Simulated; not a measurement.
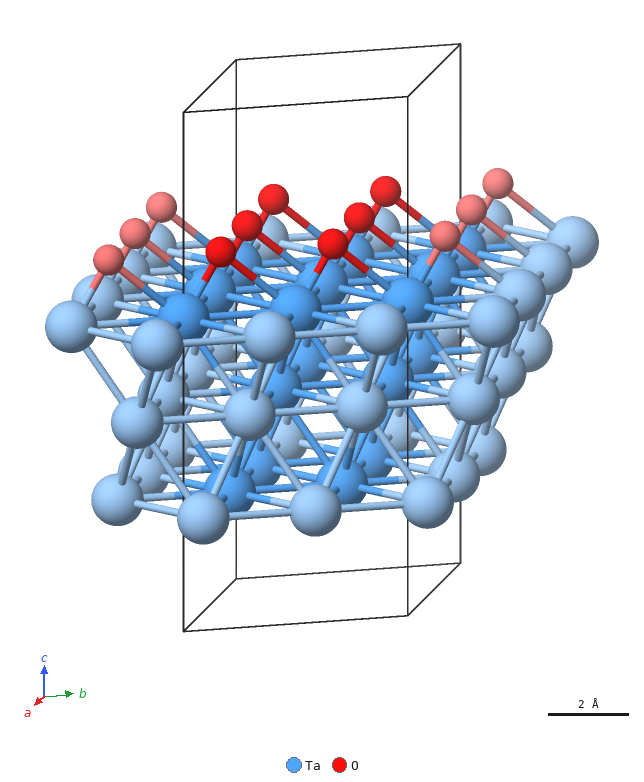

**Figure 1.** The starting structure (ball-and-stick view of the 2 × 2 repeat of the cell, with the vacuum cut short, seen slightly off an axis; neighbours outside the cell are drawn fainter).

## Run report: Ta3O, geometry relaxation (part 1 of 2)

- system: Ta3O (slab, 4 atoms in the cell)
- method: DFT PBEsol, scalar-relativistic, plane waves, PAW, PAW set soft_1, no spin polarisation

The structure derives from an entry of the Crystallography Open Database. The input holds or restrains some coordinates.

The input
```yaml
crystal:
  lattice:
    - [2.9524503654, 0.0, 0.0]
    - [-1.4762251827, 2.5568970199, 0.0]
    - [0.0, 0.0, 20.2740341118]
  atoms:
    - { symbol: Ta, position: [0.6666666667, 0.3333333333, 0.1972966987] }
    - { symbol: Ta, position: [0.3333333333, 0.6666666667, 0.3150208171] }
    - { symbol: Ta, position: [0.0, 0.0, 0.4327719912] }
    - { symbol: O, position: [0.0, 0.3333333333, 0.5146501211] }
basis:
  ecutwfc: 420
kpoints:
  mp_grid: { grid: [9, 9, 1] }
hamiltonian:
  xc: pbesol
  pseudopotentials: { kind: paw, paw: { folder: soft_1 } }
scf:
  occupations: { method: gaussian, width: 0.1 }
output:
  forces: true
  eigenvalues: true
relax:
  adjacent_minimum: "off"
  f_tol: 0.025
  max_steps: 16
  constraints: [{ sites: [0, 1, 2] }, { sites: [3], fix: xy }]
efield:
  axis: 3
  dipole_correction: true
  ramp_width: 0.04
```

Hardware: 1 thread of Arm Neoverse V2, 24 GiB of memory available, shared host.

Launch command:
```bash
dft run input.yaml --threads 1 --pin off --max-ram 3072MiB --backend cpu --events-out ev --progress --plain --runs-dir out
```

Output
```
Warning: [file] the record states the generating functional pbe (its physics header spells it `PBE`), which answers neither for hamiltonian.xc's functional nor for the pbesol family's — results may be inconsistent (PPs are generated against a specific XC)
Warning: [file] the record states the generating functional pbe (its physics header spells it `PBE`), which answers neither for hamiltonian.xc's functional nor for the pbesol family's — results may be inconsistent (PPs are generated against a specific XC)
Engine: dft, aarch64-unknown-linux-gnu
Pseudopotentials: kind: paw
Pseudopotential: Ta, paw, valence charge 13, recommended cutoff 420 eV (normal), [file]
Pseudopotential: O, paw, valence charge 6, recommended cutoff 420 eV (normal), [file]
Functional definition: PBEsol
  exchange = pbesol_x
  correlation = pbesol_c
Crystal: 4 atoms, lattice volume = 153.051 Å³
Basis set: ecut = 420 eV, 2923 PW (Γ), exchange–correlation on 40×40×288 points (8 copies of the dense FFT grid, shifted against one another)
Bands: 27, of which v1, the nominal top of the filled ones, is band 23 counted from 1 (22 counted from 0)
Symmetry: 1 space group operations
Space group: P1 (ITA 1), of the structure as read, at distance tolerance 5.3e-5 Å
k-points: 41 of 81 (time reversal used)
Non-local potential: Ta, projectors of the file, l = 0: 3, l = 1: 2, l = 2: 2, l = 3: 1
Non-local potential: O, projectors of the file, l = 0: 2, l = 1: 2, l = 2: 1
PAW form: soft (Blöchl's): semilocal exchange-correlation on the pseudo side does not see the compensation charge
PAW frozen core: Ta, regenerated for the run's functional, and the local potential with it (the file was generated under x = pbe(κ = 0.804, μ = 0.2195149727645171), c = pbe(β = 0.06672455060314922))
PAW frozen core: O, regenerated for the run's functional, and the local potential with it (the file was generated under x = pbe(κ = 0.804, μ = 0.2195149727645171), c = pbe(β = 0.06672455060314922))
PAW one-centre angular grid: Ta, 590 points (default); XC on 64 Gauss nodes
PAW one-centre angular grid: O, 110 points (default); XC on 64 Gauss nodes
Initial density: superposition of atomic densities (neutral atoms: chi_scale 0, normalization atom)
Initial wavefunctions: pseudopotential atomic-orbital guess
Functional: x = pbesol(κ = 0.804, μ = 0.12345679012345678), c = pbesol(β = 0.046)
SCF iter   1: F=—  HF=-29982.779091 eV  |F-HF|=—  |Δ(HF+E_count)|=         —  Δρ=6.68e-2  dr2=2.66e1  ethr=3.10e-3  p=-0.000 e·Å  D=-4.40e-6 V/Å  ΔV_dip=0.00 eV  dr2_dipole=1.13e1  V_vac-E_F(+/−)=7.40/7.40 eV  ⟨swp⟩=7.6  Hψ=5662  notcnv=0
efield: sawtooth ramp at fractional position 0.8360 (placed from the atoms, in the widest stretch of the axis that holds none; the zero of the levels goes with the place), width 0.0400; the density the first Hamiltonian is built on has a dipole p = -0.000 e·Å; the dipole correction subtracts the counter field D = -4.40e-6 V/Å, which shifts the + side's vacuum level by +0.00 eV against the − side's; the planar-averaged density in the ramp window peaks in size at 5.6e-6 e/Å³
preconditioner: auto → LDOS  [metal: Δε(μ)=0.035 eV  Ē_g=6.130 eV  σ=0.100 eV  W_gap=0.19  n_scr=14 (ndim 8)  ℏωp=13.8 eV  f_vac=0.513  D(μ)=3.44/eV (n_scr^D=12)  β→1.0]
SCF iter   2: F=—  HF=-29982.347402 eV  |F-HF|=—  |Δ(HF+E_count)|=   4.32e-1  Δρ=9.19e-2  dr2=4.84e1  ethr=3.10e-3  p=-0.272 e·Å  D=-3.22e-1 V/Å  ΔV_dip=6.53 eV  dr2_dipole=2.64e1  V_vac-E_F(+/−)=9.13/2.60 eV  ⟨swp⟩=4.2  Hψ=3187  notcnv=0
SCF iter   3: F=—  HF=-29980.342537 eV  |F-HF|=—  |Δ(HF+E_count)|=    2.00e0  Δρ=1.39e-2  dr2=7.06e-1  ethr=3.10e-3  p=-0.103 e·Å  D=-1.21e-1 V/Å  ΔV_dip=2.46 eV  dr2_dipole=1.96e-1  V_vac-E_F(+/−)=7.79/5.34 eV  ⟨swp⟩=4.0  Hψ=2772  notcnv=0  defer=3
SCF iter   4: F=—  HF=-29980.281888 eV  |F-HF|=—  |Δ(HF+E_count)|=   6.06e-2  Δρ=3.34e-3  dr2=3.04e-2  ethr=1.57e-3  p=-0.137 e·Å  D=-1.62e-1 V/Å  ΔV_dip=3.28 eV  dr2_dipole=2.43e-3  V_vac-E_F(+/−)=8.22/4.95 eV  ⟨swp⟩=2.0  Hψ=1516  notcnv=0  defer=3
SCF iter   5: F=—  HF=-29980.282404 eV  |F-HF|=—  |Δ(HF+E_count)|=   5.15e-4  Δρ=2.09e-3  dr2=2.06e-2  ethr=6.76e-5  p=-0.142 e·Å  D=-1.67e-1 V/Å  ΔV_dip=3.39 eV  dr2_dipole=8.15e-3  V_vac-E_F(+/−)=8.17/4.77 eV  ⟨swp⟩=2.7  Hψ=2014  notcnv=0  defer=3
SCF iter   6: F=—  HF=-29980.281419 eV  |F-HF|=—  |Δ(HF+E_count)|=   9.84e-4  Δρ=7.16e-4  dr2=2.76e-3  ethr=4.58e-5  p=-0.141 e·Å  D=-1.66e-1 V/Å  ΔV_dip=3.38 eV  dr2_dipole=2.40e-4  V_vac-E_F(+/−)=8.15/4.77 eV  ⟨swp⟩=1.0  Hψ=1105  notcnv=0  defer=3
SCF iter   7: F=—  HF=-29980.281376 eV  |F-HF|=—  |Δ(HF+E_count)|=   4.31e-5  Δρ=3.01e-4  dr2=2.87e-4  ethr=6.12e-6  p=-0.141 e·Å  D=-1.67e-1 V/Å  ΔV_dip=3.39 eV  dr2_dipole=3.99e-6  V_vac-E_F(+/−)=8.13/4.75 eV  ⟨swp⟩=2.1  Hψ=1369  notcnv=0  defer=2
SCF iter   8: F=—  HF=-29980.281372 eV  |F-HF|=—  |Δ(HF+E_count)|=   4.73e-6  Δρ=7.22e-5  dr2=4.21e-5  ethr=6.38e-7  p=-0.141 e·Å  D=-1.67e-1 V/Å  ΔV_dip=3.39 eV  dr2_dipole=1.86e-5  V_vac-E_F(+/−)=8.12/4.74 eV  ⟨swp⟩=2.2  Hψ=1580  notcnv=0  defer=2
SCF iter   9: F=-29980.281360 eV  HF=-29980.281370 eV  |F-HF|=9.19e-6  |Δ(HF+E_count)|=   1.99e-6  Δρ=4.59e-5  dr2=8.18e-6  ethr=3.47e-8  p=-0.141 e·Å  D=-1.67e-1 V/Å  ΔV_dip=3.39 eV  dr2_dipole=2.22e-6  V_vac-E_F(+/−)=8.13/4.74 eV  ⟨swp⟩=9.7  Hψ=5994  notcnv=0
SCF 1 converged in 9 iterations: F = -29980.281360 eV  dr2 = 8.18e-6
  greatest PAW one-centre occupation: 0.999 electrons in one spin orbital (limit 2), on the Ta atom at site 1 (counted from 0), in its partial waves of l = 0
relax step   1: F+E_penalty+E_count = -29980.28136034 eV  Δ(F+E_penalty+E_count) = +0.000e0 eV  max|allowed force component| = 4.496e0 eV/Å  Δτ_max = 0.0000 Å  (9 SCF iters, dr2 threshold 1.56e-5 eV, accepted)
Initial density: handed on by an earlier stage of this run
Initial wavefunctions: those handed on with the density
iter 1 solved again at ethr=4.24e-4 eV; its pass at ethr=3.10e-3 eV (dr2=1.91e-1 eV) is discarded
SCF iter   1: F=—  HF=-29980.846225 eV  |F-HF|=—  |Δ(HF+E_count)|=         —  Δρ=1.38e-2  dr2=1.89e-1  ethr=4.24e-4  p=-0.141 e·Å  D=-1.67e-1 V/Å  ΔV_dip=3.39 eV  dr2_dipole=3.03e-2  V_vac-E_F(+/−)=8.12/4.73 eV  ⟨swp⟩=1.8  Hψ=5133  notcnv=0  defer=2
efield: sawtooth ramp at fractional position 0.8360 (handed on by an earlier solve), width 0.0400; the density the first Hamiltonian is built on has a dipole p = -0.141 e·Å; the dipole correction subtracts the counter field D = -1.67e-1 V/Å, which shifts the + side's vacuum level by +3.39 eV against the − side's; the planar-averaged density in the ramp window peaks in size at 6.3e-6 e/Å³
preconditioner: auto → LDOS  [metal: Δε(μ)=0.011 eV  Ē_g=5.777 eV  σ=0.100 eV  W_gap=0.06  n_scr=14 (ndim 8)  ℏωp=13.8 eV  f_vac=0.531  D(μ)=3.27/eV (n_scr^D=12)  β→1.0]
SCF iter   2: F=—  HF=-29980.810605 eV  |F-HF|=—  |Δ(HF+E_count)|=   3.56e-2  Δρ=6.35e-3  dr2=8.13e-2  ethr=4.20e-4  p=-0.068 e·Å  D=-7.99e-2 V/Å  ΔV_dip=1.62 eV  dr2_dipole=5.10e-3  V_vac-E_F(+/−)=6.35/4.73 eV  ⟨swp⟩=3.0  Hψ=2504  notcnv=0  defer=2
SCF iter   3: F=—  HF=-29980.781949 eV  |F-HF|=—  |Δ(HF+E_count)|=   2.87e-2  Δρ=6.99e-4  dr2=1.07e-3  ethr=1.81e-4  p=-0.102 e·Å  D=-1.21e-1 V/Å  ΔV_dip=2.44 eV  dr2_dipole=2.46e-4  V_vac-E_F(+/−)=7.18/4.73 eV  ⟨swp⟩=3.0  Hψ=1927  notcnv=0  defer=2
SCF iter   4: F=—  HF=-29980.781794 eV  |F-HF|=—  |Δ(HF+E_count)|=   1.55e-4  Δρ=2.40e-4  dr2=1.09e-4  ethr=2.38e-6  p=-0.100 e·Å  D=-1.18e-1 V/Å  ΔV_dip=2.39 eV  dr2_dipole=9.96e-6  V_vac-E_F(+/−)=7.13/4.74 eV  ⟨swp⟩=2.8  Hψ=2016  notcnv=0  defer=2
SCF iter   5: F=-29980.781782 eV  HF=-29980.781781 eV  |F-HF|=1.26e-6  |Δ(HF+E_count)|=   1.34e-5  Δρ=4.59e-5  dr2=1.57e-6  ethr=2.22e-7  p=-0.100 e·Å  D=-1.18e-1 V/Å  ΔV_dip=2.39 eV  dr2_dipole=2.95e-9  V_vac-E_F(+/−)=7.13/4.73 eV  ⟨swp⟩=6.9  Hψ=5844  notcnv=0
SCF 2 converged in 5 iterations: F = -29980.781782 eV  dr2 = 1.57e-6
relax step   2: F+E_penalty+E_count = -29980.78178229 eV  Δ(F+E_penalty+E_count) = -5.004e-1 eV  max|allowed force component| = 2.619e-2 eV/Å  Δτ_max = 0.1950 Å  (5 SCF iters, dr2 threshold 1.00e-4 eV, accepted)
iter 1 solved again at ethr=3.50e-9 eV; its pass at ethr=3.10e-3 eV (dr2=1.57e-6 eV) is discarded
SCF iter   1: F=—  HF=-29980.781779 eV  |F-HF|=—  |Δ(HF+E_count)|=         —  Δρ=4.59e-5  dr2=1.57e-6  ethr=3.50e-9  p=-0.100 e·Å  D=-1.18e-1 V/Å  ΔV_dip=2.39 eV  dr2_dipole=3.08e-9  V_vac-E_F(+/−)=7.13/4.73 eV  ⟨swp⟩=1.0  Hψ=3199  notcnv=0
efield: sawtooth ramp at fractional position 0.8360 (handed on by an earlier solve), width 0.0400; the density the first Hamiltonian is built on has a dipole p = -0.100 e·Å; the dipole correction subtracts the counter field D = -1.18e-1 V/Å, which shifts the + side's vacuum level by +2.39 eV against the − side's; the planar-averaged density in the ramp window peaks in size at 5.6e-6 e/Å³
preconditioner: auto → LDOS  [metal: Δε(μ)=0.018 eV  Ē_g=5.796 eV  σ=0.100 eV  W_gap=0.10  n_scr=14 (ndim 8)  ℏωp=13.8 eV  f_vac=0.531  D(μ)=3.29/eV (n_scr^D=12)  β→1.0]
SCF iter   2: F=—  HF=-29980.781783 eV  |F-HF|=—  |Δ(HF+E_count)|=   3.65e-6  Δρ=2.03e-5  dr2=9.36e-7  ethr=3.50e-9  p=-0.100 e·Å  D=-1.18e-1 V/Å  ΔV_dip=2.39 eV  dr2_dipole=2.56e-8  V_vac-E_F(+/−)=7.13/4.73 eV  ⟨swp⟩=2.0  Hψ=2028  notcnv=0
SCF iter   3: F=—  HF=-29980.781783 eV  |F-HF|=—  |Δ(HF+E_count)|=   5.15e-8  Δρ=8.08e-6  dr2=1.13e-7  ethr=2.08e-9  p=-0.100 e·Å  D=-1.18e-1 V/Å  ΔV_dip=2.39 eV  dr2_dipole=7.99e-9  V_vac-E_F(+/−)=7.13/4.73 eV  ⟨swp⟩=2.6  Hψ=2061  notcnv=0
SCF iter   4: F=-29980.781783 eV  HF=-29980.781783 eV  |F-HF|=5.29e-9  |Δ(HF+E_count)|=   4.40e-8  Δρ=1.66e-6  dr2=4.59e-9  ethr=2.22e-10  p=-0.100 e·Å  D=-1.18e-1 V/Å  ΔV_dip=2.39 eV  dr2_dipole=8.47e-10  V_vac-E_F(+/−)=7.13/4.73 eV  ⟨swp⟩=5.4  Hψ=4015  notcnv=0
SCF 3 converged in 4 iterations: F = -29980.781783 eV  dr2 = 4.59e-9
relax step   3: F+E_penalty+E_count = -29980.78178270 eV  Δ(F+E_penalty+E_count) = -4.055e-7 eV  max|allowed force component| = 2.610e-2 eV/Å  Δτ_max = 0.0000 Å  (4 SCF iters, accepted)
SCF iter   1: F=—  HF=-29980.781793 eV  |F-HF|=—  |Δ(HF+E_count)|=         —  Δρ=6.51e-5  dr2=9.26e-6  ethr=9.03e-8  p=-0.100 e·Å  D=-1.18e-1 V/Å  ΔV_dip=2.39 eV  dr2_dipole=2.99e-6  V_vac-E_F(+/−)=7.13/4.73 eV  ⟨swp⟩=2.0  Hψ=2537  notcnv=0
efield: sawtooth ramp at fractional position 0.8360 (handed on by an earlier solve), width 0.0400; the density the first Hamiltonian is built on has a dipole p = -0.100 e·Å; the dipole correction subtracts the counter field D = -1.18e-1 V/Å, which shifts the + side's vacuum level by +2.39 eV against the − side's; the planar-averaged density in the ramp window peaks in size at 5.8e-6 e/Å³
preconditioner: auto → LDOS  [metal: Δε(μ)=0.018 eV  Ē_g=5.798 eV  σ=0.100 eV  W_gap=0.10  n_scr=14 (ndim 8)  ℏωp=13.8 eV  f_vac=0.531  D(μ)=3.29/eV (n_scr^D=12)  β→1.0]
SCF iter   2: F=—  HF=-29980.781794 eV  |F-HF|=—  |Δ(HF+E_count)|=   8.98e-7  Δρ=3.27e-5  dr2=4.75e-6  ethr=2.06e-8  p=-0.099 e·Å  D=-1.17e-1 V/Å  ΔV_dip=2.38 eV  dr2_dipole=6.25e-7  V_vac-E_F(+/−)=7.12/4.73 eV  ⟨swp⟩=3.1  Hψ=2214  notcnv=0
SCF iter   3: F=—  HF=-29980.781793 eV  |F-HF|=—  |Δ(HF+E_count)|=   9.06e-7  Δρ=6.56e-6  dr2=1.22e-7  ethr=1.06e-8  p=-0.100 e·Å  D=-1.18e-1 V/Å  ΔV_dip=2.39 eV  dr2_dipole=1.15e-8  V_vac-E_F(+/−)=7.12/4.73 eV  ⟨swp⟩=2.0  Hψ=1520  notcnv=0
SCF iter   4: F=-29980.781793 eV  HF=-29980.781793 eV  |F-HF|=6.44e-10  |Δ(HF+E_count)|=   6.33e-9  Δρ=1.93e-6  dr2=5.73e-9  ethr=2.22e-10  p=-0.100 e·Å  D=-1.18e-1 V/Å  ΔV_dip=2.39 eV  dr2_dipole=2.51e-11  V_vac-E_F(+/−)=7.12/4.73 eV  ⟨swp⟩=6.6  Hψ=4884  notcnv=0
SCF 4 converged in 4 iterations: F = -29980.781793 eV  dr2 = 5.73e-9
relax step   4: F+E_penalty+E_count = -29980.78179276 eV  Δ(F+E_penalty+E_count) = -1.007e-5 eV  max|allowed force component| = 3.840e-3 eV/Å  Δτ_max = 0.0009 Å  (4 SCF iters, accepted)
```

The PBEsol relaxation behind this (4 atoms in its input) took 66 s (wall time) on one thread of Arm Neoverse V2. The machine was shared, and the program was a development build.
